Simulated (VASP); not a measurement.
**Ni3Pb2Se2: phonons from a supercell**

Wanted: whether Ni3Pb2Se2 is dynamically stable, and its vibrational spectrum. The start is a cell from a database of measured crystal structures.

Method: PBEsol, spin-polarised from a ferromagnetic start; plane waves and PAW (Pb, Se, Ni), in VASP 6.6.1.

## (1) Starting point

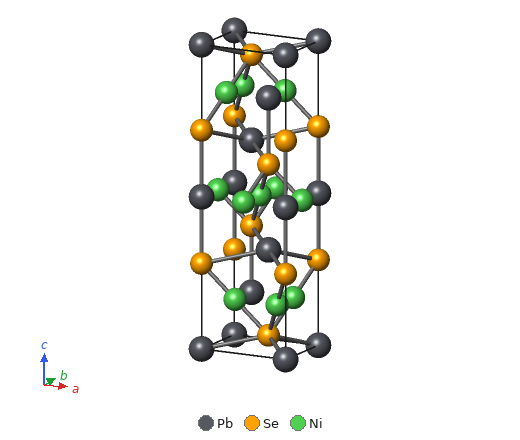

The cell as given, slightly off an axis (lead dark grey, selenium orange, nickel green). This picture shows the conventional cell, with its axes. Bonds to atoms that aren't drawn are left out. Some periodic images of atoms are drawn too.

Structure file:

```xyz
7
Lattice="2.8083 1.6214 4.7620 -2.8083 1.6214 4.7620 0.0000 -3.2428 4.7620" Properties=species:S:1:pos:R:3 pbc="T T T"
Pb    0.0000    0.0000    0.0000
Pb    0.0000    0.0000    7.1430
Se    0.0000    0.0000   10.2731
Se    0.0000    0.0000    4.0129
Ni   -1.4042    0.8107    2.3810
Ni    1.4042    0.8107    2.3810
Ni    0.0000   -1.6214    2.3810
```

## (2) Relax the host

First cell and atoms are relaxed at a raised cutoff, so that later runs start from this functional's own cell.

The input, INCAR:

```
SYSTEM = Ni3Pb2Se2
PREC = Accurate
ENCUT = 360
EDIFF = 1E-06
NELM = 120
ISMEAR = 0
SIGMA = 0.05
LREAL = .FALSE.
ALGO = Normal
GGA = PS
NBANDS = 35
ISPIN = 2
MAGMOM = 0 0 0 0 1 1 1
LMAXMIX = 4
LORBIT = 11
LWAVE = .FALSE.
LCHARG = .FALSE.
KPAR = 4
IBRION = 2
NSW = 40
ISIF = 3
EDIFFG = -0.02
POTIM = 0.4
```

The input, POSCAR:

```
Ni3Pb2Se2
1.0
    2.8083500000      1.6214016285      4.7620000000
   -2.8083500000      1.6214016285      4.7620000000
    0.0000000000     -3.2428032570      4.7620000000
Pb Se Ni
2 2 3
Direct
    0.0000000000      0.0000000000      0.0000000000
    0.5000000000      0.5000000000      0.5000000000
    0.7191000000      0.7191000000      0.7191000000
    0.2809000000      0.2809000000      0.2809000000
    0.0000000000      0.5000000000      0.0000000000
    0.5000000000      0.0000000000      0.0000000000
    0.0000000000      0.0000000000      0.5000000000
```

The input, KPOINTS:

```
Automatic mesh
0
Gamma
4 4 4
0 0 0
```

PAW data sets: Pb, Se and Ni (PBE family, release 64).

Command:

```bash
> mpirun -np 4 vasp_std
```

The log of the run:

```text
[banner, memory and clock lines left out]
running    4 mpi-ranks, on    1 nodes
 distrk:  each k-point on    1 cores,    4 groups
 distr:  one band on    1 cores,    1 groups

 POSCAR found type information on POSCAR PbSeNi
 POSCAR found :  3 types and       7 ions
|                                                                             |
|               ----> ADVICE to this user running VASP <----                  |
|                                                                             |
|     You enforced a specific xc type in the INCAR file but a different       |
|     [... a line on the potential file left out ...]
|     I HOPE YOU KNOW WHAT YOU ARE DOING!                                     |
|                                                                             |

 LDA part: xc-table for (Slater+PW92), standard interpolation
 POSCAR, INCAR and KPOINTS ok, starting setup
 FFT: planning ... GRIDC
 FFT: planning ... GRID_SOFT
 FFT: planning ... GRID
 WAVECAR not read
 entering main loop
       N       E                     dE             d eps       ncg     rms          rms(c)
DAV:   1     0.291272598233E+03    0.29127E+03   -0.16211E+04  1820   0.108E+03
DAV:   2    -0.111074112811E+02   -0.30238E+03   -0.28876E+03  1877   0.281E+02
DAV:   3    -0.373386957246E+02   -0.26231E+02   -0.24996E+02  2179   0.931E+01
DAV:   4    -0.381984373937E+02   -0.85974E+00   -0.85477E+00  2082   0.171E+01
DAV:   5    -0.382146328587E+02   -0.16195E-01   -0.16187E-01  2161   0.242E+00    0.210E+01
DAV:   6    -0.434223869857E+02   -0.52078E+01   -0.45530E+01  2064   0.977E+01    0.257E+01
DAV:   7    -0.360298899408E+02    0.73925E+01   -0.16309E+01  2118   0.751E+01    0.754E+00
DAV:   8    -0.361468892212E+02   -0.11700E+00   -0.33767E+00  2606   0.148E+01    0.460E+00
DAV:   9    -0.360021367093E+02    0.14475E+00   -0.64473E-01  2226   0.964E+00    0.186E+00
DAV:  10    -0.360058659238E+02   -0.37292E-02   -0.22229E-02  2082   0.107E+00    0.163E+00
DAV:  11    -0.360055389658E+02    0.32696E-03   -0.16644E-03  2397   0.309E-01    0.104E+00
DAV:  12    -0.360039209758E+02    0.16180E-02   -0.33549E-03  2632   0.866E-01    0.227E-01
DAV:  13    -0.360040436644E+02   -0.12269E-03   -0.12257E-03  2059   0.185E-01    0.137E-01
DAV:  14    -0.360040617640E+02   -0.18100E-04   -0.35352E-05  2395   0.574E-02    0.102E-01
DAV:  15    -0.360040678425E+02   -0.60785E-05   -0.57184E-05  2568   0.772E-02    0.232E-02
DAV:  16    -0.360040702442E+02   -0.24017E-05   -0.14843E-05  2192   0.245E-02    0.953E-03
DAV:  17    -0.360040703093E+02   -0.65158E-07   -0.33663E-07  1048   0.495E-03
   1 F= -.36004070E+02 E0= -.36001300E+02  d E =-.360041E+02  mag=     0.0001
 curvature:   0.00 expect dE= 0.000E+00 dE for cont linesearch  0.000E+00
 trial: gam= 0.00000 g(F)=  0.918E-02 g(S)=  0.648E-01 ort = 0.000E+00 (trialstep = 0.100E+01)
 search vector abs. value=  0.740E-01
 bond charge predicted
       N       E                     dE             d eps       ncg     rms          rms(c)
DAV:   1    -0.370534711987E+02   -0.10494E+01   -0.95982E+00  2028   0.347E+01    0.102E+01
DAV:   2    -0.398478192149E+02   -0.27943E+01   -0.22220E+01  2198   0.697E+01    0.163E+01
DAV:   3    -0.359947272446E+02    0.38531E+01   -0.81796E+00  2086   0.547E+01    0.189E+00
DAV:   4    -0.360400135876E+02   -0.45286E-01   -0.10072E+00  2306   0.570E+00    0.142E+00
DAV:   5    -0.360257669126E+02    0.14247E-01   -0.58999E-02  2294   0.280E+00    0.564E-01
DAV:   6    -0.360239206805E+02    0.18462E-02   -0.42746E-03  2183   0.396E-01    0.331E-01
DAV:   7    -0.360232379775E+02    0.68270E-03   -0.15189E-03  2456   0.288E-01    0.135E-01
DAV:   8    -0.360232530433E+02   -0.15066E-04   -0.13239E-04  1932   0.830E-02    0.448E-02
DAV:   9    -0.360232488803E+02    0.41630E-05   -0.11964E-05  2146   0.226E-02    0.204E-02
DAV:  10    -0.360232476706E+02    0.12097E-05   -0.69466E-06  2528   0.151E-02    0.973E-03
DAV:  11    -0.360232468379E+02    0.83268E-06   -0.68035E-07  1018   0.841E-03
   2 F= -.36023247E+02 E0= -.36020324E+02  d E =-.191765E-01  mag=    -0.0000
[...]
3 F= -.36029417E+02 E0= -.36026586E+02  d E =-.253464E-01  mag=    -0.0000
[...]
4 F= -.36029406E+02 E0= -.36026578E+02  d E =-.253356E-01  mag=     0.0000
[...]
5 F= -.36030199E+02 E0= -.36027318E+02  d E =-.793535E-03  mag=    -0.0000
 trial-energy change:   -0.000794  1 .order   -0.000776   -0.000923   -0.000628
 step:   2.0367(harm=  2.9240)  dis= 0.00384  next Energy=   -36.030602 (dE=-0.120E-02)
 bond charge predicted
       N       E                     dE             d eps       ncg     rms          rms(c)
DAV:   1    -0.360329069083E+02   -0.27073E-02   -0.57408E-02  2054   0.165E+00    0.393E-01
DAV:   2    -0.360343089713E+02   -0.14021E-02   -0.21220E-02  2075   0.215E+00    0.490E-01
DAV:   3    -0.360310203389E+02    0.32886E-02   -0.92170E-03  2132   0.159E+00    0.125E-01
DAV:   4    -0.360307980171E+02    0.22232E-03   -0.91783E-04  2175   0.198E-01    0.513E-02
DAV:   5    -0.360307776468E+02    0.20370E-04   -0.13475E-04  2146   0.161E-01    0.222E-02
DAV:   6    -0.360307758638E+02    0.17830E-05   -0.35719E-05  2126   0.594E-02    0.657E-03
DAV:   7    -0.360307755829E+02    0.28094E-06   -0.20288E-06  1096   0.131E-02
   6 F= -.36030776E+02 E0= -.36027827E+02  d E =-.136970E-02  mag=    -0.0000
 curvature:  -1.17 expect dE=-0.142E-03 dE for cont linesearch -0.115E-03
 trial: gam=-0.19195 g(F)=  0.541E-08 g(S)=  0.122E-03 ort = 0.311E-03 (trialstep = 0.115E+01)
 search vector abs. value=  0.387E-04
 reached required accuracy - stopping structural energy minimisation
```

The job ended after 87 s (4 MPI ranks of AMD EPYC 9R14 (Zen 4), shared host; peak memory 1.1 GiB; 5.7 min of CPU time).

The logs omit lines about the potential files and the build; timing stands in the text.

Parts of OUTCAR (step 2):

```text
ion  position               nearest neighbor table
   1  0.000  0.000  0.000-   5 2.88   6 2.88   5 2.88   6 2.88   7 2.88   7 2.88   4 3.33   3 3.33
                             4 3.33   3 3.33   4 3.33   3 3.33   2 4.02   2 4.02   2 4.02   2 4.02
   2  0.500  0.500  0.500-   7 2.81   7 2.81   6 2.81   5 2.81   5 2.81   6 2.81   3 3.13   4 3.13
                             1 4.02   1 4.02   1 4.02   1 4.02   1 4.02   1 4.02
   3  0.719  0.719  0.719-   5 2.30   6 2.30   7 2.30   2 3.13   1 3.33   1 3.33   1 3.33
   4  0.281  0.281  0.281-   5 2.30   6 2.30   7 2.30   2 3.13   1 3.33   1 3.33   1 3.33
   5  0.000  0.500  0.000-   3 2.30   4 2.30   6 2.81   6 2.81   2 2.81   7 2.81   2 2.81   7 2.81
                             1 2.88   1 2.88
   6  0.500  0.000  0.000-   3 2.30   4 2.30   5 2.81   5 2.81   2 2.81   2 2.81   7 2.81   7 2.81
                             1 2.88   1 2.88
   7  0.000  0.000  0.500-   3 2.30   4 2.30   2 2.81   2 2.81   5 2.81   5 2.81   6 2.81   6 2.81
                             1 2.88   1 2.88

  LATTYP: Found a trigonal (rhomboedric) cell.
 ALAT       =     5.7612860512
 COS(alpha) =     0.5247812335

 Subroutine GETGRP returns: Found 12 space group operations
 (whereof 12 operations were pure point group operations)

The static configuration has the point symmetry D_3d.

 Found     13 irreducible k-points:

   k-points           NKPTS =     13   k-points in BZ     NKDIM =     13   number of bands    NBANDS=     35

   dimension x,y,z NGX =    36 NGY =   36 NGZ =   36
   dimension x,y,z NGXF=    72 NGYF=   72 NGZF=   72

   ENCUT  =  360.0 eV  26.46 Ry    5.14 a.u.   8.91  8.91  8.91*2*pi/ulx,y,z

   NELECT =      50.0000    total number of electrons

 k-points in reciprocal lattice and weights: Automatic mesh
   0.00000000  0.00000000  0.00000000       0.016
   0.25000000  0.00000000  0.00000000       0.094
   0.50000000  0.00000000  0.00000000       0.047
   0.25000000  0.25000000  0.00000000       0.094
   0.50000000  0.25000000 -0.00000000       0.188
  -0.25000000  0.25000000  0.00000000       0.094
   0.50000000  0.50000000  0.00000000       0.047
   0.25000000  0.25000000  0.25000000       0.031
   0.50000000  0.25000000  0.25000000       0.094
  -0.25000000  0.25000000  0.25000000       0.094
   0.50000000  0.50000000  0.25000000       0.094
  -0.25000000  0.50000000  0.25000000       0.094
   0.50000000  0.50000000  0.50000000       0.016

 average (electrostatic) potential at core
       1 -40.6299       2 -40.5669       3 -52.0897       4 -52.0897       5 -84.2502
       6 -84.2502       7 -84.2502

 E-fermi :   6.6474

 spin component 1
 k-point     1 :       0.0000    0.0000    0.0000
  band No.  band energies     occupation
    ...
     24       5.9047      1.00000
     25       6.1435      1.00000
     26       6.4181      1.00000
     27       6.4302      1.00000
     28       6.4302      1.00000
     29       9.9613      0.00000
     30       9.9613      0.00000
     31      10.3395      0.00000
     32      10.3395      0.00000
     33      10.4939      0.00000
    ...

 k-point     2 :       0.2500    0.0000    0.0000
  band No.  band energies     occupation
    ...
     21       5.4335      1.00000
     22       5.6269      1.00000
     23       5.6795      1.00000
     24       6.0716      1.00000
     25       6.3543      1.00000
     26       6.7254      0.01362
     27       6.8367      0.00000
     28       7.9019      0.00000
     29       8.8445      0.00000
     30       9.7047      0.00000
    ...

 k-point     3 :       0.5000    0.0000    0.0000
  band No.  band energies     occupation
    ...
     21       5.5342      1.00000
     22       5.5869      1.00000
     23       5.8448      1.00000
     24       6.2099      1.00000
     25       6.5214      0.99982
     26       6.7552      0.00115
     27       8.0874      0.00000
     28       8.4163      0.00000
     29       8.6613      0.00000
     30       9.4878      0.00000
    ...

 k-point     4 :       0.2500    0.2500    0.0000
  band No.  band energies     occupation
    ...
     21       5.5499      1.00000
     22       5.6039      1.00000
     23       5.6148      1.00000
     24       6.1673      1.00000
     25       6.6344      0.64329
     26       7.3335      0.00000
     27       7.4105      0.00000
     28       7.4666      0.00000
     29       8.2130      0.00000
     30       9.9525      0.00000
    ...

 k-point     5 :       0.5000    0.2500   -0.0000
  band No.  band energies     occupation
    ...
     21       5.5659      1.00000
     22       5.6355      1.00000
     23       5.8239      1.00000
     24       6.0447      1.00000
     25       6.3807      1.00000
     26       7.8697      0.00000
     27       8.0351      0.00000
     28       8.4128      0.00000
     29       8.9833      0.00000
     30       9.8691      0.00000
    ...

 k-point     6 :      -0.2500    0.2500    0.0000
  band No.  band energies     occupation
    ...
     21       5.5657      1.00000
     22       5.6281      1.00000
     23       5.7435      1.00000
     24       6.1067      1.00000
     25       6.1824      1.00000
     26       7.1260      0.00000
     27       8.1461      0.00000
     28       8.2818      0.00000
     29       9.3898      0.00000
     30       9.9708      0.00000
    ...

  Total       -0.0734190     -0.0734190      0.1062981      0.0000000      0.0000000      0.0000000
  in kB       -0.9259268     -0.9259268      1.3405829      0.0000000      0.0000000      0.0000000
  external PRESSURE =      -0.1704236 kB  Pullay stress =       0.0000000 kB

  energy-cutoff  :      360.00
  volume of cell :      127.04
      direct lattice vectors                 reciprocal lattice vectors
     2.780949628  1.605582016  4.742042073     0.179794699  0.103804518  0.070293205
    -2.780949628  1.605582016  4.742042073    -0.179794699  0.103804518  0.070293205
     0.000000000 -3.211164033  4.742042073     0.000000000 -0.207609035  0.070293205

 POSITION                                       TOTAL-FORCE (eV/Angst)
 -----------------------------------------------------------------------------------
      0.00000      0.00000      0.00000        -0.000000     -0.000000     -0.000000
      0.00000      0.00000      7.11306        -0.000000     -0.000000     -0.000000
      0.00000      0.00000     10.23487        -0.000000     -0.000000     -0.000265
      0.00000      0.00000      3.99126         0.000000      0.000000      0.000265
     -1.39047      0.80279      2.37102         0.000000     -0.000000     -0.000000
      1.39047      0.80279      2.37102        -0.000000     -0.000000     -0.000000
      0.00000     -1.60558      2.37102         0.000000     -0.000000     -0.000000
 -----------------------------------------------------------------------------------
    total drift:                               -0.000000      0.000000     -0.000000

  FREE ENERGIE OF THE ION-ELECTRON SYSTEM (eV)
  ---------------------------------------------------
  free  energy   TOTEN  =       -36.0307755829 eV

  energy  without entropy=      -36.0248776870  energy(sigma->0) =      -36.02782663

 reached required accuracy - stopping structural energy minimisation

 total charge
# of ion       s       p       d       tot
------------------------------------------
    1        1.731   1.335   0.154   3.219
    2        1.707   1.472   0.166   3.345
    3        1.457   2.347   0.080   3.885
    4        1.457   2.347   0.080   3.885
    5        0.424   0.440   8.481   9.345
    6        0.424   0.440   8.481   9.345
    7        0.424   0.440   8.481   9.345
--------------------------------------------------
tot          7.625   8.820  25.925  42.370

 magnetization (x)
# of ion       s       p       d       tot
------------------------------------------
    1       -0.000  -0.000  -0.000  -0.000
    2        0.000  -0.000  -0.000  -0.000
    3        0.000  -0.000  -0.000   0.000
    4        0.000  -0.000  -0.000   0.000
    5       -0.000  -0.000  -0.000  -0.000
    6       -0.000  -0.000  -0.000  -0.000
    7       -0.000  -0.000  -0.000  -0.000
--------------------------------------------------
tot         -0.000  -0.000  -0.000  -0.000

[... 2 further parts left out ...]
```

CONTCAR:

```
Ni3Pb2Se2
   1.00000000000000
     2.7809496281684605    1.6055820164465431    4.7420420733508397
    -2.7809496281684605    1.6055820164465431    4.7420420733508397
     0.0000000000000000   -3.2111640328930862    4.7420420733508397
  Pb              Se              Ni
     2     2     3
Direct
     0.0000000000000000    0.0000000000000000    0.0000000000000000
     0.5000000000000000    0.5000000000000000    0.5000000000000000
     0.7194418108467230    0.7194418108467230    0.7194418108467230
     0.2805581891532770    0.2805581891532770    0.2805581891532770
     0.0000000000000000    0.5000000000000000    0.0000000000000000
     0.5000000000000000    0.0000000000000000    0.0000000000000000
     0.0000000000000000    0.0000000000000000    0.5000000000000000
```

The moments of the start collapse, so the state is non-magnetic; other starts or orders were not tried. The k-mesh is coarse for a metal. LASPH is off, so gradient terms of the non-spherical density inside the spheres are left out; for open d or f shells this can shift gaps and moments. The PAW data sets were made with PBE, which is usual practice but a small mismatch for other functionals. The data set Pb keeps the semicore shell frozen, which is cheaper and a little less accurate. The run keeps the 12 symmetry operations of its start, so it cannot find a distortion of lower symmetry.

Step by step:

| step | energy less that of the first step (eV) | largest force (eV/Å) | pressure (GPa) | volume (Å³) |
| --- | --- | --- | --- | --- |
| 1 | 0.0000 | 0.3448 | -2.44 | 130.10 |
| 2 | -0.0192 | 0.2674 | 1.26 | 125.89 |
| 3 | -0.0253 | 0.0571 | -0.01 | 127.25 |
| 4 | -0.0253 | 0.0484 | -0.08 | 127.31 |
| 5 | -0.0261 | 0.0265 | -0.05 | 127.19 |
| 6 | -0.0267 | 0.0003 | -0.02 | 127.04 |

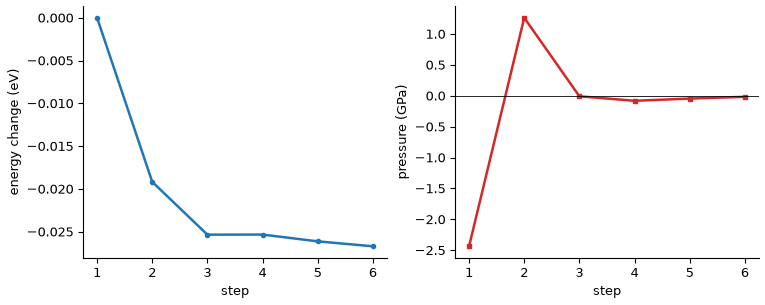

Energy and pressure along the relaxation.

| conventional cell, symmetrised | before | after | change |
| --- | --- | --- | --- |
| a (Å) | 5.617 | 5.562 | -1.0 % |
| b (Å) | 5.617 | 5.562 | -1.0 % |
| c (Å) | 14.286 | 14.226 | -0.4 % |
| volume (Å³/atom) | 18.59 | 18.15 | -2.4 % |

The relaxed structure:

```xyz
7
Lattice="2.7809 1.6056 4.7420 -2.7809 1.6056 4.7420 0.0000 -3.2112 4.7420" Properties=species:S:1:pos:R:3 pbc="T T T"
Pb    0.0000    0.0000    0.0000
Pb    0.0000    0.0000    7.1131
Se    0.0000    0.0000   10.2349
Se    0.0000    0.0000    3.9913
Ni   -1.3905    0.8028    2.3710
Ni    1.3905    0.8028    2.3710
Ni    0.0000   -1.6056    2.3710
```

Numbers from this step:

| Quantity | Value |
| --- | --- |
| electronic cycles | 56 |
| electrons | 50 |
| free energy (TOTEN) | -36.03 eV |
| energy at zero smearing | -36.03 eV |
| Fermi energy | 6.647 eV |
| pressure | -0.01704 GPa |
| metallic | yes |

The spin moment in the PAW sphere vanishes on all atoms.

The run ended after 6 ionic steps, 0.027 eV below its first step, once forces and stress met EDIFFG = -0.02.

[end of part 1 of 3]

[Lines on the potential files, build, host, timing and source positions are cut from VASP's logs without a mark.]

[Logs are printed without paths, hosts, clocks, repeated set-up lines and the standing remarks that a program may print on its own settings, such as how far it seeks lower states.]

[Hosts, paths, dates, database ids (printed as entryN), source tags and the programs' standing remarks are cut or masked in the printed files.]

[Runs that stopped without an error message from VASP are left out.]
